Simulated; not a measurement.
# B_N (−1) in a 126-atom cell of Si3N4 (P6_3/m), part 2 of 2

How does the lattice of Si3N4 (P6_3/m) respond to B_N at charge −1, and which states lie at the filling edge? The model is a cell of 126 host atoms with 1 N taken out and 1 B put in.

Plane-wave PAW DFT, PBEsol; relaxation and single points of a defect supercell at fixed charge in a uniform background.

So far: The starting structure; Relaxing the atoms, PBEsol.

## (2) Relaxing the atoms, PBEsol (continued)

Level of this step: plane-wave PAW DFT, PBEsol; relaxation of all atoms of a defect supercell at fixed charge in a uniform background; PAW set soft_1.

The steps of the relaxation:

| step | energy less that of the first step (eV) | largest force component (eV/Å) |
| --- | --- | --- |
| 1 | 0.0000 | 3.9620 |
| 2 | -3.8510 | 2.0221 |
| 3 | -5.6659 | 0.2033 |
| 4 | -5.6895 | 0.0571 |
| 5 | -5.6932 | 0.0348 |
| 6 | -5.6936 | 0.0152 |

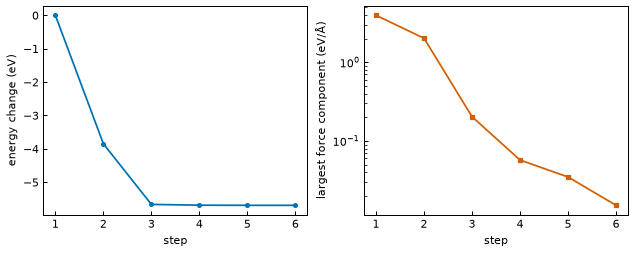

Energy and largest force along the relaxation.

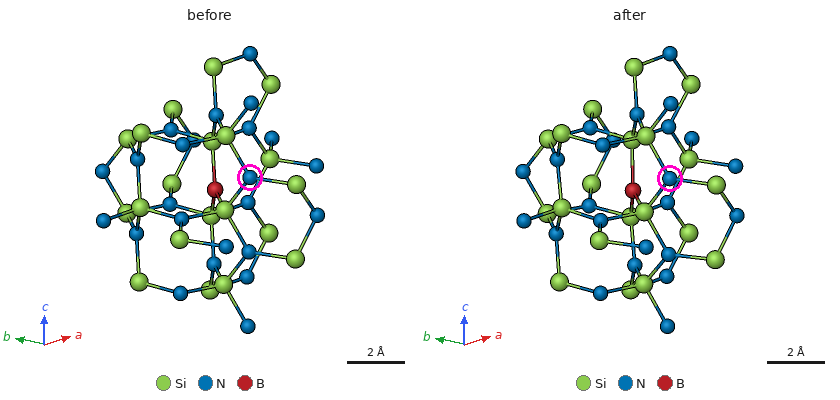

Before and after: the atoms that start within 5 Å of the centre. N116, which moves most, is ringed if it is among them.

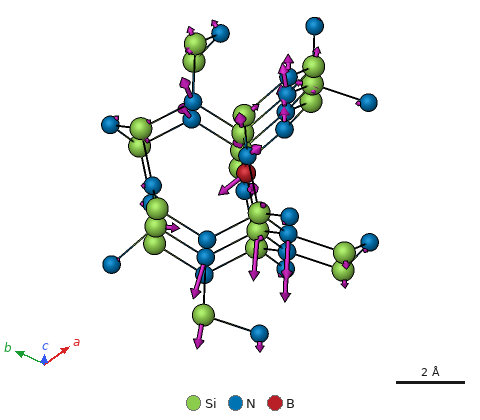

Displacements in the relaxation from the typed sites near the centre, exaggerated, the mean shift taken out; the longest in the cell stands for 0.14 Å.

The atoms that moved most (Å, from the sites as typed, ahead of the random displacement, the mean shift of all atoms taken out):

| atom | dx | dy | dz | length |
| --- | --- | --- | --- | --- |
| N116 | -0.018 | -0.138 | 0.033 | 0.143 |
| N74 | -0.018 | -0.138 | -0.032 | 0.143 |
| Si56 | -0.024 | -0.137 | 0.000 | 0.140 |
| N62 | -0.045 | -0.113 | 0.000 | 0.122 |
| N66 | -0.025 | 0.055 | -0.074 | 0.095 |
| N108 | -0.025 | 0.054 | 0.073 | 0.094 |
| B83 | -0.076 | -0.050 | 0.000 | 0.091 |
| Si52 | -0.023 | -0.083 | 0.000 | 0.086 |

The largest force component ends at 0.0152 eV/Å, within the tolerance of 0.02 eV/Å. The energy fell by 5.69 eV, counted from the randomly displaced start.

Neighbours of B83 at the end:

| atom | distance (Å) |
| --- | --- |
| Si101 | 1.832 |
| Si59 | 1.832 |
| Si56 | 1.833 |
| N62 | 2.819 |
| N74 | 2.922 |
| N116 | 2.922 |
| N108 | 2.938 |
| N66 | 2.939 |
| N81 | 2.956 |
| N123 | 2.956 |
| N125 | 2.959 |
| N41 | 2.959 |
| Si44 | 2.962 |

## (3) Single point on the relaxed structure

Defect states can disperse in a cell of this size, so the energy is taken again at a 2×2×2 shifted mesh, on the relaxed structure. This run also reports how far each state near the gap is spread, and the spin density at the nuclei.

The sampling is now a 2×2×2 shifted mesh.

Contents of qm1_M1.point/input.yaml:

```yaml
crystal:
  checkpoint: "../qm1_M1.relax.run"
  host: checkpoint
total_charge: -1
basis:
  ecutwfc: 420
  xc_grid: 2
hamiltonian:
  xc: pbesol
  pseudopotentials: { kind: paw, paw: { folder: soft_1 }, xc_functional: pbe }
kpoints:
  mp_grid: { grid: [2, 2, 2], shift: [0.5, 0.5, 0.5] }
magnetization:
  spin_polarized: true
  initial_magnetization: 1
  spin_locking: { lock_magnetization: hard }
scf:
  occupations: { method: fermi_dirac, width: 0.01 }
  max_iter: 80
output:
  forces: true
  eigenvalues: true
  charged_corrections:
    epsilon: [4.29, 4.29, 4.37]
    static_epsilon: [8.29, 8.29, 8.25]
    defect_position: [0.576408, 0.453208, 0.583333]
  eigenstates: { localisation: true }
  populations: true
  efg: {}
checkpoint:
  read: "../qm1_M1.relax.run"
  write: "../qm1_M1.point.run"
  compress: false
  write_wavefunctions: false
  write_every: 100000
```

Launch:

```sh
$ dft run input.yaml --threads 4 --pin off --max-ram 15073MiB --backend cpu --events-out ev --progress --plain --runs-dir out
```

Numbers of over 12 decimals in the logs are rounded to 6 here.

Log:

```text
[...]
crystal.checkpoint: the structure is that of <dir>, a `relax` run, at its step 6: its result, under pbesol at a charge of -1 e; 126 atoms read, 0 with a starting moment; crystal.structure_sha256 for this input is
[...]
Crystal: 126 atoms, lattice volume = 1318.628 Å³
Basis set: ecut = 420 eV, 25805 PW (Γ), exchange–correlation on 180×180×120 points (8 copies of the dense FFT grid, shifted against one another)
Bands: 414, of which v1, the nominal top of the filled ones, is band 288 counted from 1 (287 counted from 0)
Symmetry: 1 space group operations
[...]
k-points: 4 of 8 (time reversal used)
[...]
Stability of the state it starts from, as read at its close in the collinear treatment: not read negative (Ritz values of 1 − χ₀K, real part plus size of imaginary part, from 1.1 to 1.5, by its mixing steps under no symmetry); [...]
Starting moments: Σ|m| = 1 μB on 126 of 126 sites; this step starts from the density that it was given
[...]
iter 1 solved again at ethr=7.32e-8 eV; its pass at ethr=3.10e-3 eV (dr2=4.21e-4 eV) is discarded
[...]
SCF iter   5: F=-60723.614071 eV  HF=-60723.614071 eV  |F-HF|=3.22e-9  |Δ(HF+E_count)|=   2.24e-8  Δρ=1.75e-7 (↑1.75e-7 ↓1.68e-7)  dr2=2.63e-9  dr2_m=2.99e-11  M=1.000 μB ∫|m|=1.065 μB  ethr=3.89e-12  ⟨swp⟩=3.0  Hψ=5946  notcnv=0
SCF 1 converged in 5 iterations: F = -60723.614071 eV  dr2 = 2.63e-9
[...]
SCF converged after 5 iterations
Magnetization: 1.0000 μB (288.0000 up, 287.0000 down)
Absolute magnetization: 1.0675 μB (∫|ρ↑−ρ↓|, with the PAW one-centre terms)
[...]
Per-site moments (μB) at R_I (Å): [(0.000100901, 0.713787), (0.000565802, 0.713764), (1.228806873561963e-6, 0.715126), [... 123 left out ...]
Free energy (F): -60723.614071 eV
[...]
Internal energy: -60723.614071 eV  (E = F + TS)
E sigma→0 (E₀):  -60723.614071 eV
Fermi energy:    10.243862 (↑ 11.190935, ↓ 9.555712) eV
[...]
--- Forces (eV/Å), atoms counted from 1 ---
  atom   1  Si     0.00016302     0.00041378     0.00115658
  atom   2  Si     0.00210446    -0.00403534    -0.00214098
  [... 53 atoms left out ...]
  atom  56  Si     0.00615671    -0.01491505    -0.00067742
  [... 2 atoms left out ...]
  atom  59  Si     0.00097738     0.00397277     0.00333830
  [... 2 atoms left out ...]
  atom  62  N      0.00420041     0.00704320    -0.00129103
  [... 3 atoms left out ...]
  atom  66  N     -0.00226680    -0.00517562     0.00141644
  [... 7 atoms left out ...]
  atom  74  N      0.00173550    -0.00229445    -0.00073554
  [... 6 atoms left out ...]
  atom  81  N      0.00112617    -0.00255125    -0.00177468
  [... 1 atom left out ...]
  atom  83  B     -0.01056530     0.00653674    -0.00301969
  [... 17 atoms left out ...]
  atom 101  Si     0.00166590     0.00383276    -0.00225001
  [... 14 atoms left out ...]
  atom 116  N      0.00256606    -0.00012698     0.00026674
  [... 6 atoms left out ...]
  atom 123  N      0.00076076    -0.00199363     0.00105711
  [... 3 atoms left out ...]
  max |Σ_I F_I| component: 7.70e-6 eV/Å
--- PAW observables at the nuclei: V_zz in 10²¹ V/m², potentials from the cell's mean, atoms counted from 1 ---
  [... 110 lines on atoms farther from the defect left out ...]
  atom  56  Si V_zz =    -5.538605   η = 0.1453   by run symmetry: allowed
            electrostatic potential = -1361.119188 V   contact ρ = 12822.747617 e/Å³   contact ρ_s (e/Å³): all electrons -0.155150, valence -0.148523
  [... 4 lines on atoms farther from the defect left out ...]
  atom  59  Si V_zz =    -6.487622   η = 0.2015   by run symmetry: allowed
[...]
atom  62  N  V_zz =    -4.141933   η = 0.4162   by run symmetry: allowed
[...]
atom  66  N  V_zz =    -4.602983   η = 0.1688   by run symmetry: allowed
[...]
atom  74  N  V_zz =    -4.615121   η = 0.2460   by run symmetry: allowed
[...]
atom  81  N  V_zz =    -4.581439   η = 0.2163   by run symmetry: allowed
[...]
atom  83  B  V_zz =    +2.494112   η = 0.0232   by run symmetry: allowed
[...]
atom 101  Si V_zz =    -6.487891   η = 0.2017   by run symmetry: allowed
[...]
atom 116  N  V_zz =    -4.614651   η = 0.2463   by run symmetry: allowed
[...]
atom 123  N  V_zz =    -4.581152   η = 0.2164   by run symmetry: allowed
[...]
F Makov-Payne    = n/a  (the rows are of the electrons' constant alone; dft place-levels tells what screens the charge)
[...]
--- Band table (eV; the first three rows and the last of 8) ---
[...]
[... further k-points left out ...]
--- Löwdin populations: 126 sites ---
  site symbol       q [e]    m [muB]
     0     Si      2.6464     0.0002
     1     Si      2.6507     0.0026
  [... 53 atoms left out ...]
    55     Si      2.8126     0.0158
  [... 2 atoms left out ...]
    58     Si      2.8139     0.0158
  [... 2 atoms left out ...]
    61      N      5.9073     0.0146
  [... 3 atoms left out ...]
    65      N      5.9098     0.0121
  [... 7 atoms left out ...]
    73      N      5.8961     0.0151
  [... 6 atoms left out ...]
    80      N      5.8963     0.0207
  [... 1 atom left out ...]
    82      B      4.0039     0.7009
  [... 17 atoms left out ...]
   100     Si      2.8139     0.0158
  [... 14 atoms left out ...]
   115      N      5.8961     0.0151
  [... 6 atoms left out ...]
   122      N      5.8963     0.0207
  [... 3 atoms left out ...]
  spilling = 0.014109 (of n_electrons = 575.000000)
```

Elapsed: 8 min, on 4 threads of Arm Neoverse V1, shared host; peak memory 9.8 GiB.

In the SCF lines HF is the Harris–Foulkes energy and dr2 the Hartree energy of the density residual, in eV; the loop may stop once dr2 is under the threshold and the program's other checks hold. Hψ counts applications of the Hamiltonian.

Under PBEsol at a 2×2×2 shifted mesh the largest force component on this structure is 0.01 eV/Å.

From eigenstates.tsv, first k-point; energies on the run's zero. The participation number counts the atoms that a state is spread over, of 126; bands count from 0.

| spin | band | energy (eV) | occupation | participation | largest share on | share |
| --- | --- | --- | --- | --- | --- | --- |
| down | 281 | 7.670 | 1.00 | 35.1 | N63 | 0.07 |
| down | 282 | 7.714 | 1.00 | 30.5 | N20 | 0.09 |
| down | 283 | 7.786 | 1.00 | 57.5 | N24 | 0.05 |
| down | 284 | 7.839 | 1.00 | 46.0 | N62 | 0.07 |
| down | 285 | 8.234 | 1.00 | 9.8 | B83 | 0.26 |
| down | 286 | 8.377 | 1.00 | 9.8 | B83 | 0.25 |
| down | 287 | 10.734 | 0.00 | 4.1 | B83 | 0.48 |
| down | 288 | 12.631 | 0.00 | 96.4 | Si88 | 0.02 |
| down | 289 | 12.684 | 0.00 | 92.0 | Si45 | 0.02 |
| down | 290 | 12.706 | 0.00 | 106.7 | Si18 | 0.02 |
| down | 291 | 12.899 | 0.00 | 85.5 | Si52 | 0.02 |
| up | 282 | 7.696 | 1.00 | 28.5 | N103 | 0.09 |
| up | 283 | 7.774 | 1.00 | 61.6 | N24 | 0.05 |
| up | 284 | 7.830 | 1.00 | 43.8 | N62 | 0.07 |
| up | 285 | 8.108 | 1.00 | 11.7 | B83 | 0.24 |
| up | 286 | 8.255 | 1.00 | 11.0 | B83 | 0.21 |
| up | 287 | 9.755 | 1.00 | 3.6 | B83 | 0.51 |
| up | 288 | 12.627 | 0.00 | 97.3 | Si88 | 0.02 |
| up | 289 | 12.678 | 0.00 | 92.8 | Si48 | 0.02 |
| up | 290 | 12.699 | 0.00 | 104.4 | Si18 | 0.02 |
| up | 291 | 12.898 | 0.00 | 85.8 | Si52 | 0.02 |
| up | 292 | 12.940 | 0.00 | 88.0 | Si11 | 0.02 |

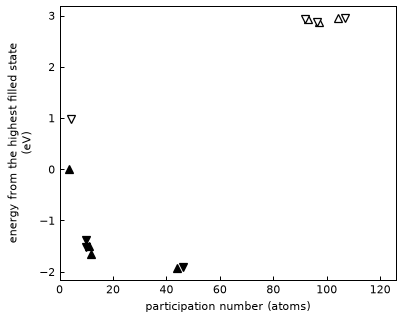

States next to the filling edge at the first k-point: energy against spread. Filled marks are occupied, open marks empty; triangles up and down are the spins.

Under PBEsol at the first k-point of a 2×2×2 shifted mesh, the highest filled state is spin up, spread over 4 of 126 atoms, and the lowest empty one, 0.98 eV above it, is spin down, spread over 4 of 126 atoms.

Valence electrons by atom (Löwdin), nearest atoms first, with the excess over far atoms of the same element, which can also hold differences between inequivalent host sites (the log counts sites from 0):

| atom | distance from the centre (Å) | electrons | excess |
| --- | --- | --- | --- |
| B83 | 0.09 | 4.004 | - |
| Si59 | 1.80 | 2.814 | 0.165 |
| Si101 | 1.80 | 2.814 | 0.165 |
| Si56 | 1.87 | 2.813 | 0.164 |
| N81 | 2.89 | 5.896 | -0.012 |
| N123 | 2.89 | 5.896 | -0.012 |
| N62 | 2.90 | 5.907 | -0.001 |
| N74 | 2.93 | 5.896 | -0.013 |

The largest moments in the atoms' spheres: B83 0.22, N113 0.02, N71 0.02, N81 0.01, N123 0.01, N62 0.01 μB.

Contact couplings A = (2/3) μ0 ge μB gN μN ρs / (2S h), for each element's most abundant magnetic isotope:

| atom | isotope | distance from the centre (Å) | contact spin density (e/Å³) | A (MHz) |
| --- | --- | --- | --- | --- |
| Si59 | 29Si | 1.80 | -0.273 | 35.9 |
| Si101 | 29Si | 1.80 | -0.273 | 35.9 |
| Si56 | 29Si | 1.87 | -0.155 | 20.4 |
| Si52 | 29Si | 4.51 | 0.135 | -17.7 |
| B83 | 11B | 0.09 | 0.0587 | 12.5 |
| N81 | 14N | 2.89 | 0.156 | 7.5 |
| N123 | 14N | 2.89 | 0.156 | 7.5 |
| N62 | 14N | 2.90 | 0.133 | 6.4 |
| Si96 | 29Si | 4.44 | 0.0445 | -5.9 |
| Si12 | 29Si | 4.44 | 0.0445 | -5.9 |

From the caveats of place-levels on the PBEsol run of this state at a 2×2×2 shifted mesh, each cut to its opening words:

- charge −1 (1 μB): flagged: stability check not made

## (4) Results

```json
{"charge": "−1", "total moment": "1.00 μB, locked in the input", "energy gained in the first finished relaxation of this state as set up": "5.69 eV, from the randomly displaced start", "largest displacement from the ideal sites": "0.14 Å", "neighbours of B83": "Si 1.83, Si 1.83, Si 1.83, N 2.82, N 2.92, N 2.92, N 2.94, N 2.94, N 2.96, N 2.96, N 2.96, N 2.96, Si 2.96 Å", "correction by place-levels, image charge and alignment (PBEsol)": "0.19 eV", "move of B83 off its site": "0.09 Å", "highest filled state at the first k-point": "spin up, spread over 4 of 126 atoms", "lowest empty state at the first k-point": "0.98 eV above it, spin down, spread over 4 of 126 atoms", "largest contact hyperfine coupling": "36 MHz (29Si, Si59)"}
```

What this shows: At charge −1 the cell relaxes by 5.69 eV from its start (a figure that depends in part on that start) in its first finished relaxation; after the last one (PBEsol) atoms stand up to 0.14 Å from the ideal sites; at the first k-point the highest filled state is spread over 4 of 126 atoms and the lowest empty one lies 0.98 eV above it. place-levels (PBEsol) holds charge −1 at 1 μB, and puts (0/−1) at 1.75 eV and (−1/−2) at 2.56 eV above the valence top, with a gap of 4.19 eV. The energy fell by 5.694 eV from the randomly displaced start; against the sites as typed, N116 ends farthest off, by 0.14 Å, once the mean shift is taken out. Against a neutral run at the same places, place-levels reads the difference in charge as narrow (1.45 Å where it is widest against the cell, wide from 1.98 Å); the carrier so read can be that of either run. Keep in mind: the images are only 8.7 Å apart; PBEsol makes the gap too small and tends to spread out bound carriers.

[Logs are printed without paths, hosts, clocks, repeated set-up lines and the standing remarks that a program may print on its own settings, such as how far it seeks lower states.]

[Hosts, paths, dates, database ids (printed as entryN), source tags and the programs' standing remarks are cut or masked in the printed files.]

[A defect's name tells the site on which it was built; relaxed atoms can leave that site.]

[For some hosts the program warned that the k-mesh of the response run may be too coarse for force constants and the static dielectric constant; such warnings are not shown here.]
